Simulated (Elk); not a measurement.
# Optical spectrum of BN, level by level

Settings are changed, step by step, from a base run on BN. The cell comes from an older database entry, whose edges can differ from later determinations, mostly by under a per cent.

Calculated with Elk 11.2.3 (patched build); DFT, PBE, all-electron APW+lo, Dirac cores, scalar-relativistic bands, independent-particle optical response without local fields.

The database entry behind the starting cell has ideal inner coordinates that were not refined, so it need not match the best structure at ambient conditions.

## (1) The structure

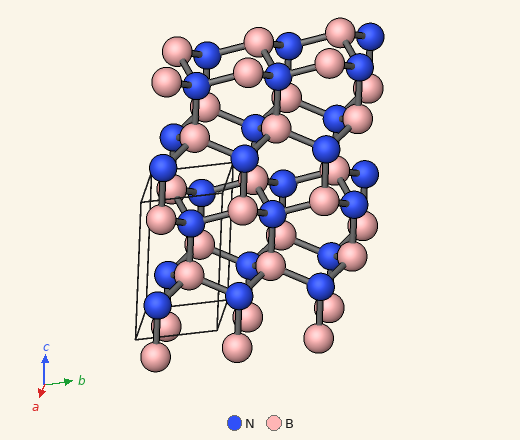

The starting structure, seen slightly off an axis (nitrogen blue, boron pink). 2×3×2 cells are drawn. Some periodic images of atoms are drawn too.

## (2) Ground state

The self-consistent density comes first; it also tells whether there is a gap, which decides the occupations and the need for a Drude term.

This step: DFT, PBE, all-electron APW+lo, Dirac cores, scalar-relativistic bands, ground state (Elk 11.2.3 (patched build)).

Input file elk.in:

```
tasks
  0
  120

xctype
  20

nempty
  9

lorbcnd
  .true.

rgkmax
  7.0

swidth
  0.0018375

maxscl
  100

epsengy
  1e-05

sppath
  './'

avec
  4.792345452051 0.000000000000 0.000000000000
  -2.396172726025 4.150292905192 0.000000000000
  0.000000000000 0.000000000000 7.934959997304

atoms
  2
  'N.in'
  2
  0.333333333300 0.666666666700 0.875000000000   0.000 0.000 0.000
  0.666666666700 0.333333333300 0.375000000000   0.000 0.000 0.000
  'B.in'
  2
  0.333333333300 0.666666666700 0.500000000000   0.000 0.000 0.000
  0.666666666700 0.333333333300 0.000000000000   0.000 0.000 0.000

ngridk
  12 12 7
```

Launch:

```
$ OMP_NUM_THREADS=4 elk
```

Numbers of over 12 decimals in the logs are rounded to 6 here.

The program printed:

```text
┌─────────────────────────┐
│ Elk code version 11.2.3 │
└─────────────────────────┘

All units are atomic (Hartree, Bohr, etc.)

┌─────────────────────────────────────────────────┐
│ Ground-state run starting from atomic densities │
└─────────────────────────────────────────────────┘

Lattice vectors :
   4.792345452       0.000000000       0.000000000
  -2.396172726       4.150292905       0.000000000
   0.000000000       0.000000000       7.934959997

Reciprocal lattice vectors :
   1.311087727      0.7569568523      -0.000000000
[...]
muffin-tins (core leakage)
  species : 1 (N)
[...]
species : 2 (B)
   atom 1                    :    3.301832248     (  0.7990865268E-03)
   atom 2                    :    3.301832248     (  0.7990865268E-03)
 total in muffin-tins        :    17.96723233
 total calculated charge     :    23.99828107
 total charge                :    24.00000000
 error                       :   0.1718928547E-02

┌──────────────────────────────┐
│ Self-consistent loop stopped │
└──────────────────────────────┘

Warning : core states of species 2 leak from the muffin-tin :   0.7990865268E-03

Wrote STATE.OUT
[key lines of the parts left out:]
total energy                :     -159.39078991924
```

Wall time 75 s (4 threads of Intel Xeon Platinum 8488C (Sapphire Rapids), shared host); peak memory 0.17 GiB.

Read-outs, printed or worked out from the files:

```
total energy           : -159.4 Ha
Fermi energy           : 10.72 eV
DOS at the Fermi level : 2.00e-9 states/eV/cell
gap on the k-mesh      : 5.226 eV
direct gap on the mesh : 8.376 eV
```

There is a gap, 5.23 eV on this mesh (points off the mesh can give less), so no carriers' term is needed.

## (3) Independent particles

The spectrum is a sum over vertical transitions between filled and empty bands at the fixed density, so many empty bands are needed.

This step: DFT, PBE, all-electron APW+lo, Dirac cores, scalar-relativistic bands, independent-particle optical response without local fields (Elk 11.2.3 (patched build)).

elk.in, as its differences from that of step 2:

```diff
@@ -1,4 +1,7 @@
 tasks
-  0
-  120
+  121
+
+optcomp
+  1 1
+  3 3
 
@@ -17,9 +20,7 @@
 swidth
-  0.0018375
+  0.0055124
 
-maxscl
-  100
-
-epsengy
-  1e-05
+wplot
+  400 100 0
+  0.0 0.51449
```

Launch:

```
$ OMP_NUM_THREADS=4 elk
```

The program printed:

```text
┌─────────────────────────────────┐
│ Elk code version 11.2.3 started │
└─────────────────────────────────┘

Info(readinput): the functional depends on the density's gradient
 muffin-tin radial points multiplied by    2.00000
 (not where nrmtscf is given)

┌────────────────────┐
│ Current task : 121 │
└────────────────────┘
Info(checkmt): changed muffin-tin radius of species 1 (N) from   1.8000 to   1.4446
Info(checkmt): changed muffin-tin radius of species 2 (B) from   1.8000 to   1.4446

Info(findsymcrys): atomic basis shift (lattice) :
  0.6666666667      0.3333333333      0.1250000000
See GEOMETRY.OUT for new atomic positions

Info(dielectric):
 dielectric tensor written to EPSILON_ij.OUT
 optical conductivity written to SIGMA_ij.OUT
 for components
  i = 1, j = 1
  i = 3, j = 3

┌──────────────────┐
│ Elk code stopped │
└──────────────────┘
```

Run time: 3.2 s. Hardware: 4 threads; peak memory 0.04 GiB; 13 s of CPU time.

Numbers from this step:

- electronic dielectric constant ε∞, mean over x, y and z (by symmetry where fewer were run): 4.633

The Im ε has structure finer than the step of the table below, so its rows give means over 0.5 eV, whole bins alone (the curve runs from 0 to 14.0 eV). Peaks (eV: height): E ∥ x 10.71: 14.4, 11.76: 13.8; E ∥ z 10.57: 14.0, 13.34: 9.93.

Sum at mesh points, not converged in k; values under the direct gap are tails of Lorentzian lines. Table of Im ε by photon energy; means over each step:

```tsv
photon energy (eV)	E ∥ x	E ∥ z
0.5	0.00336	0.00380
1.0	0.00679	0.00768
1.5	0.0104	0.0118
2.0	0.0142	0.0161
2.5	0.0184	0.0209
3.0	0.0230	0.0263
3.5	0.0282	0.0326
4.0	0.0343	0.0399
4.5	0.0416	0.0487
5.0	0.0504	0.0598
5.5	0.0613	0.0739
6.0	0.0755	0.0929
6.5	0.0944	0.119
7.0	0.121	0.160
7.5	0.162	0.227
8.0	0.234	0.375
8.5	0.457	1.04
9.0	1.02	2.94
9.5	2.18	5.37
10.0	5.13	9.91
10.5	10.9	12.5
11.0	12.7	12.5
11.5	12.3	10.3
12.0	12.4	8.26
12.5	9.57	7.60
13.0	8.32	7.90
13.5	7.73	9.14
```

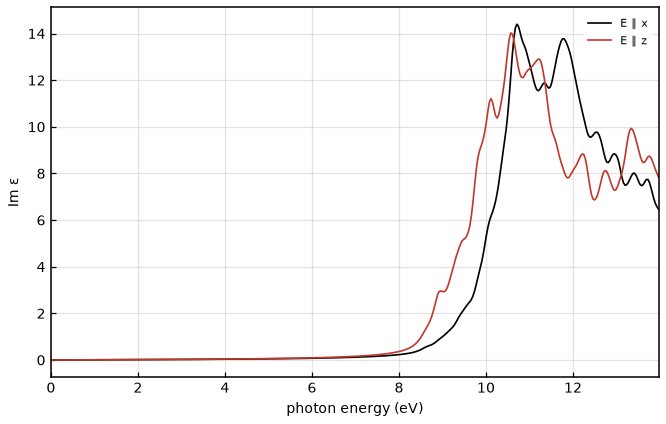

Im ε against photon energy.

## (4) RPA with local fields with scissors of 1.5 eV

The induced potential is part of this response.

This step: DFT, PBE, all-electron APW+lo, Dirac cores, scalar-relativistic bands, RPA, optical limit (Elk 11.2.3 (patched build)).

elk.in, as its differences from that of step 3:

```diff
@@ -1,3 +1,9 @@
 tasks
-  121
+  320
+
+fxctype
+  1
+
+gmaxrf
+  2.0
 
@@ -26,2 +32,5 @@
 
+scissor
+  0.055124
+
 sppath
```

Launch:

```
$ OMP_NUM_THREADS=4 elk
```

The program printed:

```text
┌─────────────────────────────────┐
│ Elk code version 11.2.3 started │
└─────────────────────────────────┘

Info(readinput): the functional depends on the density's gradient
 muffin-tin radial points multiplied by    2.00000
 (not where nrmtscf is given)

┌────────────────────┐
│ Current task : 320 │
└────────────────────┘
Info(checkmt): changed muffin-tin radius of species 1 (N) from   1.8000 to   1.4446
Info(checkmt): changed muffin-tin radius of species 2 (B) from   1.8000 to   1.4446

Info(findsymcrys): atomic basis shift (lattice) :
  0.6666666667      0.3333333333      0.1250000000
See GEOMETRY.OUT for new atomic positions

Warning(linengy): could not find 1 linearisation energies in s.c. loop 1

Info(tddftlr):
 Dielectric tensor written to EPSILON_TDDFT_ij.OUT
 Inverse written to EPSINV_TDDFT_ij.OUT
 Macroscopic part written to EPSM_TDDFT_ij.OUT
 for components
  i = 1, j = 1
  i = 3, j = 3

 Faraday angle parameters Δδ and Δβ written to FARADAY.OUT
 MOKE Kerr angle written to KERR_TDDFT.OUT
 Magnetic linear dichroism (MLD) spectrum written to MLD.OUT

 Note that the q-vector is zero and therefore the head of the
 tensor is a 3 × 3 matrix and the wings are 3 × ngrf matrices

┌──────────────────┐
│ Elk code stopped │
└──────────────────┘
```

The job ended after 1.9 min (4 threads; peak memory 0.08 GiB).

This step gave:

- electronic dielectric constant ε∞, mean over x, y and z (by symmetry where fewer were run): 4.095

The runs together, line E ∥ x. Table of Im ε, E ∥ x by photon energy; read off at these points:

```tsv
photon energy (eV)	base run	RPA with local fields with scissors of 1.5 eV
0.0	0	-
1.0	0.00678	0.00442
2.0	0.0142	0.00914
3.0	0.0230	0.0145
4.0	0.0343	0.0210
5.0	0.0503	0.0295
6.0	0.0753	0.0412
7.0	0.120	0.0589
8.0	0.230	0.0886
9.0	1.00	0.149
10.0	5.25	0.416
10.7	14.4	1.25
11.0	12.7	2.01
11.8	13.8	6.56
12.0	12.6	9.05
12.2	10.8	12.6
13.0	8.75	10.8
```

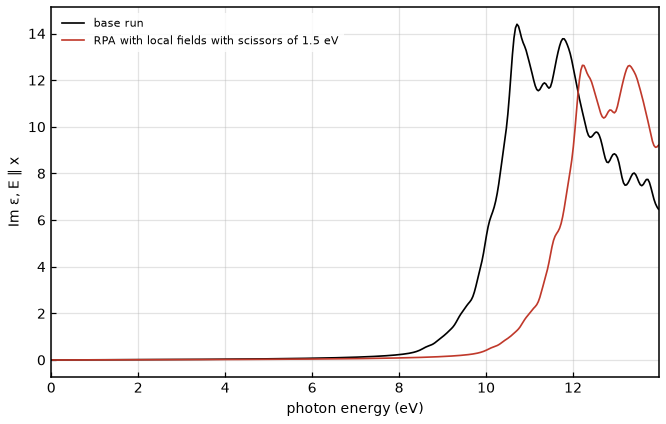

Im ε, E ∥ x, plotted against photon energy.

ε∞ goes from 4.63 to 4.09, at 2.4 times the base run's time with the bands' step included (this step alone took 1.9 min, against 3.2 s). Kernel and scissors change together here, so their effects are mixed.

## (5) RPA with local fields with scissors of 2 eV

Local fields let the induced charge screen the field inside the cell, which as a rule lowers ε, most along directions where the density is uneven.

elk.in, as its differences from that of step 4:

```diff
@@ -33,3 +33,3 @@
 scissor
-  0.055124
+  0.073499
```

Launch:

```
$ OMP_NUM_THREADS=4 elk
```

The program printed:

```text
┌─────────────────────────────────┐
│ Elk code version 11.2.3 started │
└─────────────────────────────────┘

Info(readinput): the functional depends on the density's gradient
 muffin-tin radial points multiplied by    2.00000
 (not where nrmtscf is given)

┌────────────────────┐
│ Current task : 320 │
└────────────────────┘
Info(checkmt): changed muffin-tin radius of species 1 (N) from   1.8000 to   1.4446
Info(checkmt): changed muffin-tin radius of species 2 (B) from   1.8000 to   1.4446

Info(findsymcrys): atomic basis shift (lattice) :
  0.6666666667      0.3333333333      0.1250000000
See GEOMETRY.OUT for new atomic positions

Warning(linengy): could not find 1 linearisation energies in s.c. loop 1

Info(tddftlr):
 Dielectric tensor written to EPSILON_TDDFT_ij.OUT
 Inverse written to EPSINV_TDDFT_ij.OUT
 Macroscopic part written to EPSM_TDDFT_ij.OUT
 for components
  i = 1, j = 1
  i = 3, j = 3

 Faraday angle parameters Δδ and Δβ written to FARADAY.OUT
 MOKE Kerr angle written to KERR_TDDFT.OUT
 Magnetic linear dichroism (MLD) spectrum written to MLD.OUT

 Note that the q-vector is zero and therefore the head of the
 tensor is a 3 × 3 matrix and the wings are 3 × ngrf matrices

┌──────────────────┐
│ Elk code stopped │
└──────────────────┘
```

Elapsed: 2.1 min, on 4 threads; peak memory 0.07 GiB.

Read-outs, printed or worked out from the files:

| Property | Result |
| --- | --- |
| electronic dielectric constant ε∞, mean over x, y and z (by symmetry where fewer were run) | 3.994 |

The runs together, line E ∥ x. Table of Im ε, E ∥ x by photon energy; read off at these points:

```tsv
photon energy (eV)	base run	RPA with local fields with scissors of 2 eV
0.00	0	-
0.50	0.00336	0.00197
1.00	0.00678	0.00397
1.50	0.0104	0.00603
2.00	0.0142	0.00818
2.50	0.0183	0.0105
3.00	0.0230	0.0129
3.50	0.0282	0.0156
4.00	0.0343	0.0186
4.50	0.0415	0.0220
5.00	0.0503	0.0258
5.50	0.0612	0.0303
6.00	0.0753	0.0356
6.50	0.0941	0.0419
7.00	0.120	0.0497
7.50	0.160	0.0595
8.00	0.230	0.0722
8.50	0.443	0.0891
9.00	1.00	0.113
9.50	2.19	0.149
10.00	5.25	0.213
10.50	10.6	0.416
10.71	14.4	0.587
11.00	12.7	0.930
11.50	11.8	2.01
11.76	13.8	2.84
12.00	12.6	4.72
12.50	9.74	9.05
12.74	8.65	12.7
13.00	8.75	11.5
13.50	7.69	10.8
```

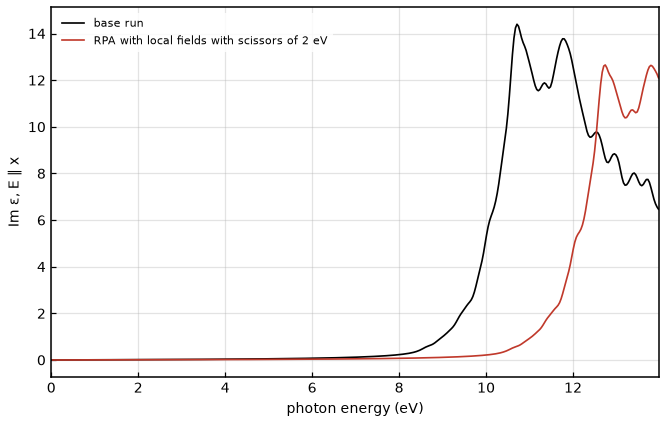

Im ε, E ∥ x against photon energy.

ε∞ goes from 4.63 to 3.99, at 2.6 times the base run's time with the bands' step included (this step alone took 2.1 min, against 3.2 s). Kernel and scissors change together here, so their effects are mixed.

## (6) RPA with local fields with scissors of 3 eV

elk.in, as its differences from that of step 5:

```diff
@@ -33,3 +33,3 @@
 scissor
-  0.073499
+  0.110248
```

Launch:

```
$ OMP_NUM_THREADS=4 elk
```

The program printed:

```text
┌─────────────────────────────────┐
│ Elk code version 11.2.3 started │
└─────────────────────────────────┘

Info(readinput): the functional depends on the density's gradient
 muffin-tin radial points multiplied by    2.00000
 (not where nrmtscf is given)

┌────────────────────┐
│ Current task : 320 │
└────────────────────┘
Info(checkmt): changed muffin-tin radius of species 1 (N) from   1.8000 to   1.4446
Info(checkmt): changed muffin-tin radius of species 2 (B) from   1.8000 to   1.4446

Info(findsymcrys): atomic basis shift (lattice) :
  0.6666666667      0.3333333333      0.1250000000
See GEOMETRY.OUT for new atomic positions

Warning(linengy): could not find 1 linearisation energies in s.c. loop 1

Info(tddftlr):
 Dielectric tensor written to EPSILON_TDDFT_ij.OUT
 Inverse written to EPSINV_TDDFT_ij.OUT
 Macroscopic part written to EPSM_TDDFT_ij.OUT
 for components
  i = 1, j = 1
  i = 3, j = 3

 Faraday angle parameters Δδ and Δβ written to FARADAY.OUT
 MOKE Kerr angle written to KERR_TDDFT.OUT
 Magnetic linear dichroism (MLD) spectrum written to MLD.OUT

 Note that the q-vector is zero and therefore the head of the
 tensor is a 3 × 3 matrix and the wings are 3 × ngrf matrices

┌──────────────────┐
│ Elk code stopped │
└──────────────────┘
```

Elapsed: 100 s, on 4 threads; peak memory 0.08 GiB.

This step gave:

```
electronic dielectric constant ε∞, mean over x, y and z (by symmetry where fewer were run) : 3.812
```

The runs together, line E ∥ x. Table of Im ε, E ∥ x by photon energy; read off at these points:

```tsv
photon energy (eV)	base run	RPA with local fields with scissors of 3 eV
0.00	0	-
0.50	0.00336	0.00160
1.00	0.00678	0.00324
1.50	0.0104	0.00491
2.00	0.0142	0.00665
2.50	0.0183	0.00848
3.00	0.0230	0.0104
3.50	0.0282	0.0125
4.00	0.0343	0.0148
4.50	0.0415	0.0174
5.00	0.0503	0.0203
5.50	0.0612	0.0235
6.00	0.0753	0.0272
6.50	0.0941	0.0316
7.00	0.120	0.0368
7.50	0.160	0.0431
8.00	0.230	0.0508
8.50	0.443	0.0605
9.00	1.00	0.0731
9.50	2.19	0.0901
10.00	5.25	0.114
10.50	10.6	0.150
10.71	14.4	0.172
11.00	12.7	0.214
11.50	11.8	0.417
11.76	13.8	0.627
12.00	12.6	0.931
12.50	9.74	2.01
13.00	8.75	4.71
13.50	7.69	9.06
13.72	7.74	12.7
```

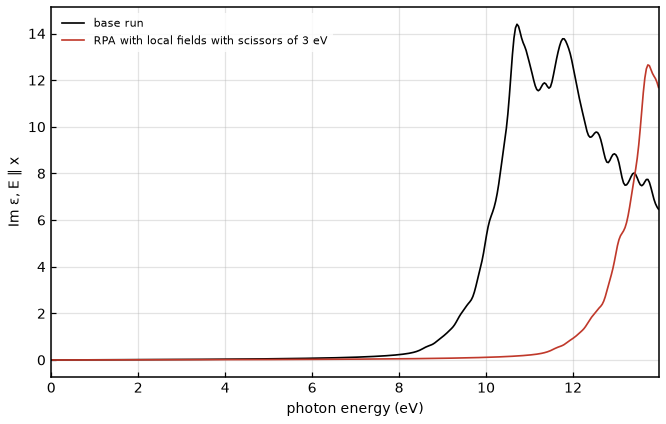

Im ε, E ∥ x, plotted against photon energy.

ε∞ goes from 4.63 to 3.81, at 2.2 times the base run's time with the bands' step included (this step alone took 100 s, against 3.2 s). Kernel and scissors change together here, so their effects are mixed.

## (7) Runs side by side

Times include the step that made the bands; memory is that of the last step alone.

Times are for 4 threads of Intel Xeon Platinum 8488C (Sapphire Rapids), shared host. The series side by side:

```tsv
no.	run	electronic dielectric constant ε∞, mean over x, y and z (by symmetry where fewer were run)	time	memory (GiB)
1	independent particles	4.633	79 s	0.04
2	RPA with local fields with scissors of 1.5 eV	4.095	3.1 min	0.08
3	RPA with local fields with scissors of 2 eV	3.994	3.3 min	0.07
4	RPA with local fields with scissors of 3 eV	3.812	2.9 min	0.08
```

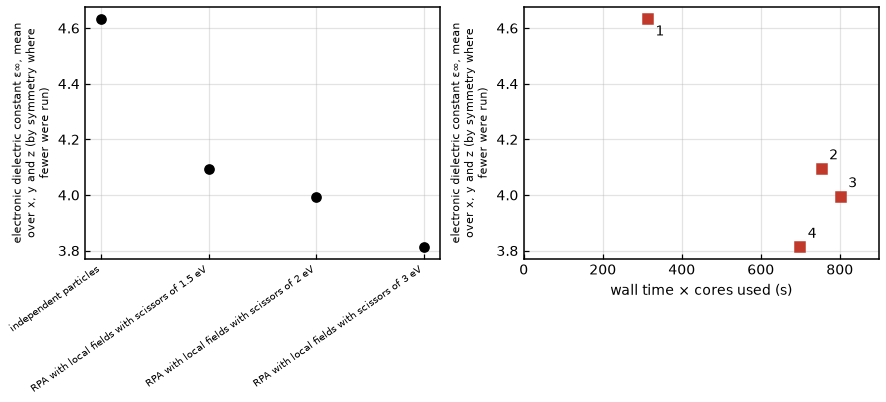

The series as plots; the last panel sets the first result against cost, with the runs numbered as in the table.

## (8) Results

| Quantity | Value |
| --- | --- |
| electronic dielectric constant ε∞, mean over x, y and z (by symmetry where fewer were run) (independent particles) | 4.63 |

**Reading.** ε∞ moves most in “RPA with local fields with scissors of 3 eV” (-18 %), “RPA with local fields with scissors of 2 eV” (-14 %) and “RPA with local fields with scissors of 1.5 eV” (-12 %). On the mesh the gap is 5.23 eV and the least direct gap 8.38 eV, so on this mesh the band edges lie at different points. Across the runs of step 7 the electronic dielectric constant ε∞, mean over x, y and z (by symmetry where fewer were run) runs from 3.81 (RPA with local fields with scissors of 3 eV) to 4.63 (independent particles), while the wall time spans a factor of 2.6. In the base spectrum excitons and phonon-assisted transitions are missing, and so are local fields; PBE gaps are as a rule too small, which pulls the onset down and ε∞ up. In the base run the sum runs over mesh points 0.24 Å⁻¹ apart with no interpolation, so peaks are partly noise of the mesh and static values carry its error.

[Machine, clock and banner lines and Python warnings are left out of the logs.]

[Logs are printed without paths, hosts, clocks, repeated set-up lines and the standing remarks that a program may print on its own settings, such as how far it seeks lower states.]

[Hosts, paths, dates, database ids (printed as entryN), source tags and the programs' standing remarks are cut or masked in the printed files.]
